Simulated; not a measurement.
K₂Se: single-point calculation

System: K₂Se (Fm-3m, 3 atoms in the cell).
Method: DFT, PBE, PAW with the program's default frozen-core files, scalar-relativistic, no spin polarisation.

The structure derives from an entry of the Crystallography Open Database. It belongs to a series of runs on one base structure; here: holes in Se by PAW files.

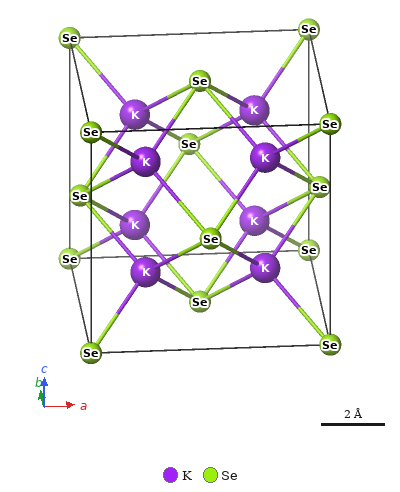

*The input geometry (ball-and-stick view of the cell 4 times as large as that of the calculation, set on its symmetry axes, seen at an oblique angle). An atom can appear more than once, as a periodic image.*

Near neighbours in the periodic cell (some may lie outside the picture): K has 4 Se at 3.32 Å; Se has 8 K at 3.32 Å.

Key numbers

| quantity | value |
| --- | --- |
| outcome | converged |
| space group (tolerance 0.01 Å) | Fm-3m (225) |
| electrons treated | 34 |
| free energy | −8547.9705 eV |
| Fermi energy | 3.951 eV |
| gap on the k-point mesh | 2.15 eV |
| pressure | 0.46 GPa |
| largest force (length of the vector) | under 0.001 eV/Å |
| hardware | 1 thread of AMD EPYC (Zen 5), 32 GiB of memory available, shared host |
| wall time | 3 s |
| peak memory | 0.51 GiB |

Input
```yaml
crystal:
  lattice:
    - [0.0, 3.838, 3.838]
    - [3.838, 0.0, 3.838]
    - [3.838, 3.838, 0.0]
  atoms:
    - { symbol: K, position: [0.25, 0.25, 0.25] }
    - { symbol: K, position: [0.75, 0.75, 0.75] }
    - { symbol: Se, position: [0.0, 0.0, 0.0] }
kpoints:
  mp_grid: { grid: [5, 5, 5] }
scf:
  occupations: { method: fermi_dirac, width: 0.0272 }
hamiltonian:
  xc: pbe
  pseudopotentials: { kind: paw }
output:
  forces: true
  stress: true
  eigenvalues: true
  core_levels:
    shells: { Se: ["3d"] }
    counted_from: conduction_bottom
    add_spin: always
  write_density: true
  write_potential: true
  elf: true
  volumetric_format: npy
```

Launch command:
```bash
dft run input.yaml --threads 1 --pin off --max-ram 2560MiB --backend cpu --events-out ev --progress --plain --runs-dir out
```

The program's output
```
Engine: dft, x86_64-unknown-linux-gnu
Pseudopotentials: kind: paw
Pseudopotential: K, paw, valence charge 9, recommended cutoff 420 eV (normal), K.paw
Pseudopotential: Se, paw, valence charge 16, recommended cutoff 420 eV (normal), Se.paw
Functional definition: PBE
  parameter kappa = 0.804
  parameter beta = 0.06672455060314922
  exchange = pbe_x(kappa = kappa, mu = beta*pi^2/3)
  correlation = pbe_c(beta = beta)
Crystal: 3 atoms, lattice volume = 113.069 Å³
Basis set: ecut = 420 eV, 2229 PW (Γ), exchange–correlation on 80×80×80 points (8 copies of the dense FFT grid, shifted against one another)
Bands: 21, of which v1, the nominal top of the filled ones, is band 17 counted from 1 (16 counted from 0)
Symmetry: 48 space group operations
Space group: Fm-3m (ITA 225), of the structure as read, at distance tolerance 4.8e-5 Å
k-points: 10 of 125
Non-local potential: K, projectors of the file, l = 0: 3, l = 1: 2, l = 2: 2
Non-local potential: Se, projectors of the file, l = 0: 2, l = 1: 2, l = 2: 3, l = 3: 1
PAW form: soft (Blöchl's): semilocal exchange-correlation on the pseudo side does not see the compensation charge
PAW one-centre angular grid: K, 110 points (default); XC on 64 Gauss nodes
PAW one-centre angular grid: Se, 590 points (default); XC on 64 Gauss nodes
Initial density: superposition of atomic densities (neutral atoms: chi_scale 0, normalization atom), corrected by the library's trained network
Initial wavefunctions: pseudopotential atomic-orbital guess
Functional: x = pbe(κ = 0.804, μ = 0.2195149727645171), c = pbe(β = 0.06672455060314922)
SCF iter   1: F=—  HF=-8547.971627 eV  |F-HF|=—  |Δ(HF+E_count)|=         —  Δρ=5.21e-4  dr2=4.33e-4  ethr=1.77e-3  ⟨swp⟩=6.5  Hψ=1047  notcnv=0
preconditioner: auto → none  [insulator: Δε(μ)=2.173 eV  Ē_g=13.923 eV  σ=0.027 eV  W_gap=1.00  n_scr=14 (ndim 8)  ℏωp=15.6 eV  f_vac=0.193  D(μ)=0.00/eV (n_scr^D=0)  ε∞_Penn≈2.3]
SCF iter   2: F=—  HF=-8547.970454 eV  |F-HF|=—  |Δ(HF+E_count)|=   1.17e-3  Δρ=2.77e-4  dr2=1.51e-4  ethr=1.27e-6  ⟨swp⟩=2.0  Hψ=426  notcnv=0
SCF iter   3: F=—  HF=-8547.970433 eV  |F-HF|=—  |Δ(HF+E_count)|=   2.17e-5  Δρ=1.10e-4  dr2=1.24e-5  ethr=4.43e-7  ⟨swp⟩=2.0  Hψ=250  notcnv=0
SCF iter   4: F=—  HF=-8547.970472 eV  |F-HF|=—  |Δ(HF+E_count)|=   3.98e-5  Δρ=5.69e-5  dr2=3.38e-6  ethr=3.63e-8  ⟨swp⟩=2.0  Hψ=335  notcnv=0
SCF iter   5: F=—  HF=-8547.970472 eV  |F-HF|=—  |Δ(HF+E_count)|=   6.58e-7  Δρ=2.79e-5  dr2=9.03e-7  ethr=9.93e-9  ⟨swp⟩=2.2  Hψ=365  notcnv=0
SCF iter   6: F=-8547.970472 eV  HF=-8547.970472 eV  |F-HF|=7.91e-9  |Δ(HF+E_count)|=   1.78e-7  Δρ=3.74e-6  dr2=2.33e-8  ethr=2.94e-10  ⟨swp⟩=6.4  Hψ=1316  notcnv=0
SCF 1 converged in 6 iterations: F = -8547.970472 eV  dr2 = 2.33e-8
  greatest PAW one-centre occupation: 1.000 electrons in one spin orbital (limit 2), on the Se atom at site 2 (counted from 0), in its partial waves of l = 2
```

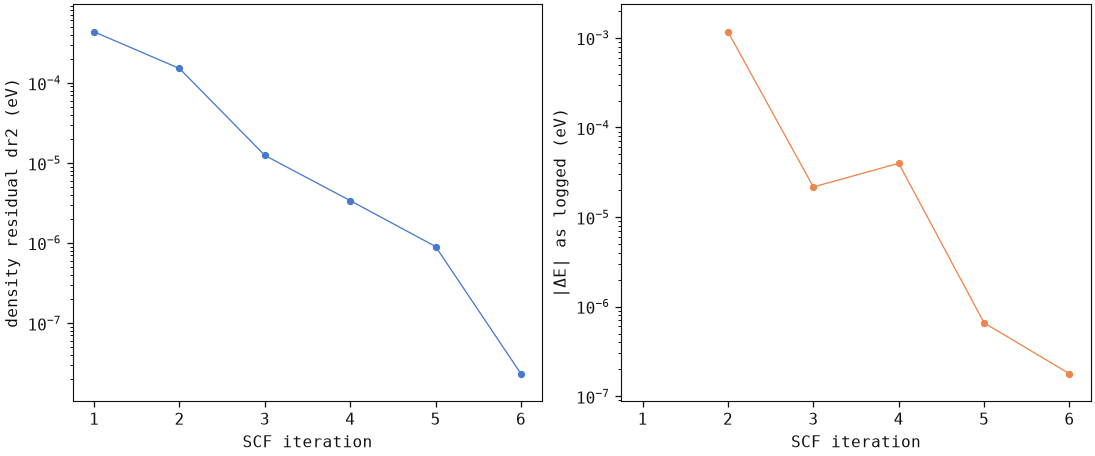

*Convergence of the self-consistent field: density residual dr2 and size of the energy change against the SCF iteration.*

The residual falls at every step.

```
── core hole 1/1: 3d of Se 2 ──
── 3d of Se 2: 53.793 eV over the cell without the hole, in 16 iterations ──
SCF converged after 6 iterations
Free energy (F): -8547.970472 eV
Harris-Foulkes:  -8547.970472 eV  (|F-HF|=7.91e-9)
Internal energy: -8547.970472 eV  (E = F + TS)
E sigma→0 (E₀):  -8547.970472 eV
Fermi energy:    3.951458 eV
--- Per-component energies (eV) ---
  E_band       = -645.041481
  E_kinetic    = 628.020522
  E_local      = -4282.339187  (includes V_loc(G=0)·N_el)
  E_nonlocal   = -570.574710
  E_hartree    = 1923.991540
  E_xc         = -375.664991
  E_vxc        = -429.435877  (∫ρ·V_xc dr)
  E_paw        = -3474.972453  (= ΣΔE_a)
  E_vpaw       = 161.300733  (= ΣTr[D̂ρ^β])
  E_aug_tail   = -0.000590  (compensation charges beyond the density's cutoff)
  E_ewald      = -2396.430602
  E_smearing   = -0.000000  (= −TS)
  E_closure    = -0.000000  (closes the sum)
  Σ components = -8547.970472   (vs F -8547.970472, Δ=0.00e0)
--- Forces (eV/Å), atoms counted from 1 ---
  atom   1  K     -0.00000000     0.00000000    -0.00000000
  atom   2  K      0.00000000     0.00000000    -0.00000000
  atom   3  Se    -0.00000000     0.00000000     0.00000000
  max |Σ_I F_I| component: 2.08e-17 eV/Å
--- Stress (GPa, compression-positive) ---
        0.461616       0.000000       0.000000
        0.000000       0.461616      -0.000000
       -0.000000       0.000000       0.461616
  P = ⅓ Tr σ = 0.4616 GPa (4.616 kbar)
--- Band table (eV; the first three rows and the last of 10) ---
  k-point 0: bands = ["-42.0122", "-42.0122", "-42.0122", "-42.0106", "-42.0106", "-26.5186", "-26.4642", "-10.0947", "-10.0947", "-10.0947", "-9.9169", "-9.9169", "-9.9169", "-7.2003", "2.6862", "2.6862", "2.6862", "4.9737", "8.1433", "8.1433", "10.1476"]
  k-point 1: bands = ["-42.0122", "-42.0122", "-42.0122", "-42.0106", "-42.0106", "-26.5132", "-26.4692", "-10.0888", "-10.0797", "-10.0797", "-9.9614", "-9.9357", "-9.9357", "-7.1418", "2.4185", "2.7214", "2.7214", "5.7296", "8.1703", "8.1703", "9.3460"]
  k-point 2: bands = ["-42.0122", "-42.0122", "-42.0122", "-42.0106", "-42.0106", "-26.4992", "-26.4824", "-10.0902", "-10.0385", "-10.0385", "-10.0182", "-9.9830", "-9.9830", "-7.0528", "2.1883", "2.7782", "2.7782", "6.9083", "8.0088", "8.3157", "8.3157"]
  k-point 9: bands = ["-42.0122", "-42.0122", "-42.0122", "-42.0106", "-42.0106", "-26.4951", "-26.4860", "-10.2167", "-10.1457", "-10.0518", "-9.9825", "-9.8975", "-9.8838", "-7.0077", "2.2986", "2.5636", "2.8005", "6.5434", "8.3028", "8.3082", "8.9620"]
--- Core levels from the conduction bottom, as differences alone (as output.core_levels.counted_from types it; a hole's nearest image at 5.4 Å) ---
  the holes have spin, as output.core_levels.add_spin types it
  atom         alike  shell      binding/eV   shift/eV difference/eV images/eV   SCF
  Se 2             1     3d               –     +0.000        53.793         –    16
  the dataset of Se with a 3d hole: scattering error 0.004 eV; free atom: scalar-relativistic, large and small components
  the two lines of Se's 3d: 3d3/2 +0.507 eV and 3d5/2 -0.338 eV off its levels, 2 : 3 in strength
```

File rho_z.tsv
```
# z_ang	rho[e/angstrom^3]
# format = dft-planar-average/11
# lattice	0.000000000	3.838000000	3.838000000
# lattice	3.838000000	0.000000000	3.838000000
# lattice	3.838000000	3.838000000	0.000000000
# sites	3
# site	19	1.919000000	1.919000000	1.919000000
# site	19	5.757000000	5.757000000	5.757000000
# site	34	0.000000000	0.000000000	0.000000000
0.000000	8.122488e-1
0.135694	7.510928e-1
0.271388	6.070402e-1
0.407081	4.590020e-1
0.542775	3.598280e-1
0.678469	3.163516e-1
0.814163	3.104334e-1
0.949857	3.207535e-1
1.085550	3.314933e-1
1.221244	3.343624e-1
1.356938	3.274422e-1
1.492632	3.107763e-1
1.628325	2.833622e-1
1.764019	2.451038e-1
1.899713	1.992289e-1
2.035407	1.517603e-1
2.171101	1.093138e-1
2.306794	7.632504e-2
2.442488	5.396398e-2
2.578182	4.147619e-2
2.713876	3.754723e-2
2.849570	4.147619e-2
2.985263	5.396398e-2
3.120957	7.632504e-2
3.256651	1.093138e-1
3.392345	1.517603e-1
3.528039	1.992289e-1
3.663732	2.451038e-1
3.799426	2.833622e-1
3.935120	3.107763e-1
4.070814	3.274422e-1
4.206508	3.343624e-1
4.342201	3.314933e-1
4.477895	3.207535e-1
4.613589	3.104334e-1
4.749283	3.163516e-1
4.884976	3.598280e-1
5.020670	4.590020e-1
5.156364	6.070402e-1
5.292058	7.510928e-1
```

File v_z.tsv
```
# z_ang	v_es[eV]	v_tot[eV]
# format = dft-planar-average/11
# xc	pbe
# density_cutoff_ev	1680
# datasets	K=:simpson_from_first_knot:soft	Se=:simpson_from_first_knot:soft
# lattice	0.000000000	3.838000000	3.838000000
# lattice	3.838000000	0.000000000	3.838000000
# lattice	3.838000000	3.838000000	0.000000000
# sites	3
# site	19	1.919000000	1.919000000	1.919000000
# site	19	5.757000000	5.757000000	5.757000000
# site	34	0.000000000	0.000000000	0.000000000
0.000000	3.117387e0	-5.284694e0
0.135694	3.072065e0	-5.328379e0
0.271388	2.916708e0	-5.493982e0
0.407081	2.635502e0	-5.791175e0
0.542775	2.265444e0	-6.169576e0
0.678469	1.903074e0	-6.544539e0
0.814163	1.667660e0	-6.774457e0
0.949857	1.625395e0	-6.774388e0
1.085550	1.731634e0	-6.584006e0
1.221244	1.874651e0	-6.288746e0
1.356938	2.006867e0	-5.945201e0
1.492632	2.180478e0	-5.499856e0
1.628325	2.439840e0	-4.888068e0
1.764019	2.794813e0	-4.136003e0
1.899713	3.238744e0	-3.243932e0
2.035407	3.740163e0	-2.245789e0
2.171101	4.242309e0	-1.290851e0
2.306794	4.674224e0	-4.218379e-1
2.442488	4.979388e0	3.158140e-1
2.578182	5.141930e0	7.199061e-1
2.713876	5.188492e0	8.100732e-1
2.849570	5.141930e0	7.199061e-1
2.985263	4.979388e0	3.158140e-1
3.120957	4.674224e0	-4.218379e-1
3.256651	4.242309e0	-1.290851e0
3.392345	3.740163e0	-2.245789e0
3.528039	3.238744e0	-3.243932e0
3.663732	2.794813e0	-4.136003e0
3.799426	2.439840e0	-4.888068e0
3.935120	2.180478e0	-5.499856e0
4.070814	2.006867e0	-5.945201e0
4.206508	1.874651e0	-6.288746e0
4.342201	1.731634e0	-6.584006e0
4.477895	1.625395e0	-6.774388e0
4.613589	1.667660e0	-6.774457e0
4.749283	1.903074e0	-6.544539e0
4.884976	2.265444e0	-6.169576e0
5.020670	2.635502e0	-5.791175e0
5.156364	2.916708e0	-5.493982e0
5.292058	3.072065e0	-5.328379e0
```

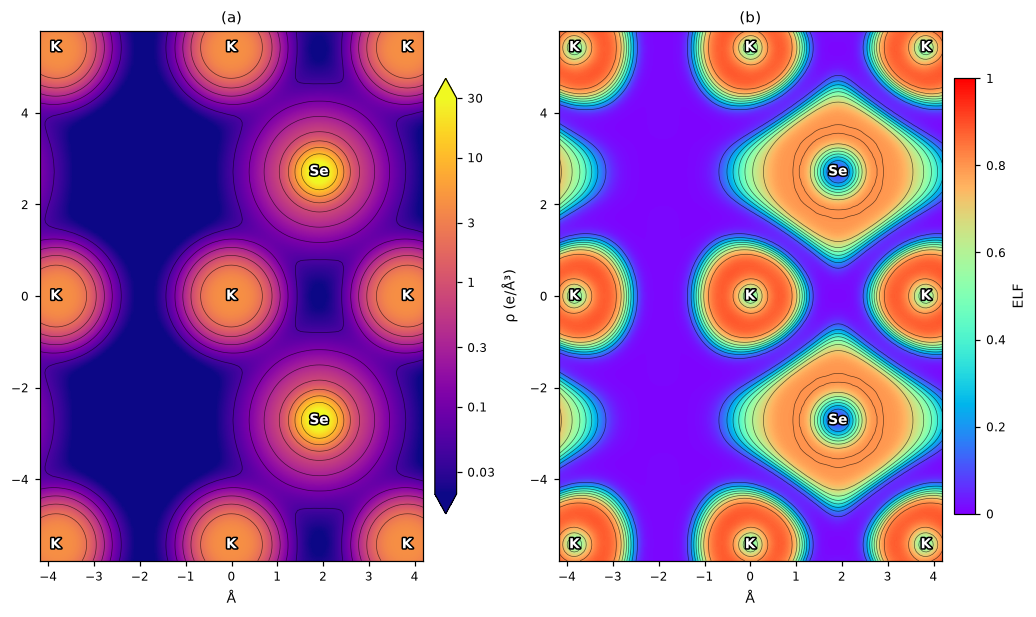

*(a) valence charge density (pseudo); (b) ELF on the (101) plane of the conventional cell.*

Atoms in the plane: K and Se. Away from the nuclei the density in this plane falls to 0.003 e/Å³ at its lowest. The strong features right at K lie inside the PAW spheres (semicore, d or f shells) and say nothing about bonding. The fields are those of the smooth PAW valence density.

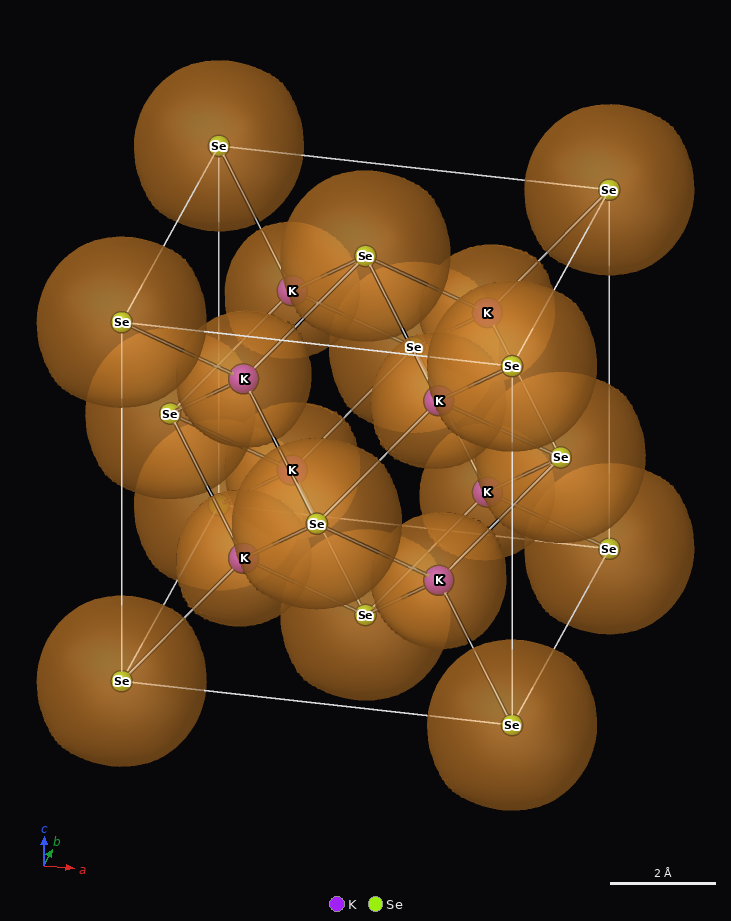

*Isosurface of the valence pseudo-density at 0.1 e/Å³ (orange), seen at an oblique angle. Sticks mark near contacts. The outline is the cell set on symmetry axes.*

At this value the density breaks into separate islands; it holds about 90 % of the electrons treated as valence (semicore included). It is pinched off along the K–Se (3.32 Å) contacts. On the grid the lowest density along these lines, outside the cores, is 0.09 e/Å³ (K–Se, 3.32 Å).
